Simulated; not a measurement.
# Cl on the S site in Li₂SiS₃: how the atoms around it move

Cl on the S site in Li₂SiS₃, a crystal with space group Cmc2₁: charge state +1, in a supercell of 48 atoms. The atoms were relaxed with PBEsol.

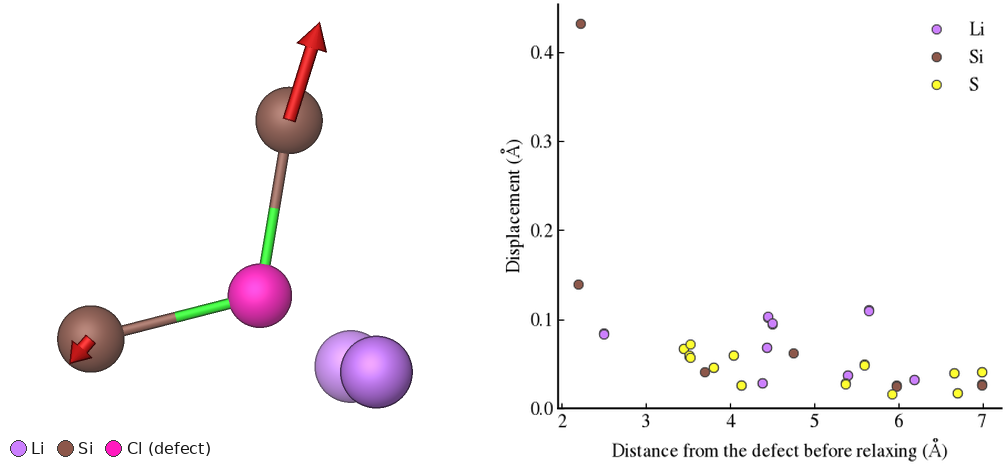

Left: the surroundings of the defect before relaxing, with arrows 3 times as long as the displacements. Right: how far each other atom moves.

The nearest neighbours of the Cl atom are two Si. Their distance from it grows from 2.21 to 2.48 Å on average. Two Li from farther out come as near as that, 2.57 Å away. The largest displacement of another atom is 0.43 Å; beyond 4.5 Å, half the shortest distance between a defect and its periodic image, no atom moves by more than 0.12 Å.

Cost of the run (relaxation of atoms, PBEsol, Li16Si8S23Cl, 48 atoms, charge +1, k-mesh 1×1×1, cutoff 420 eV): 26 s of wall time on 4 threads of Arm Neoverse V2, shared host.
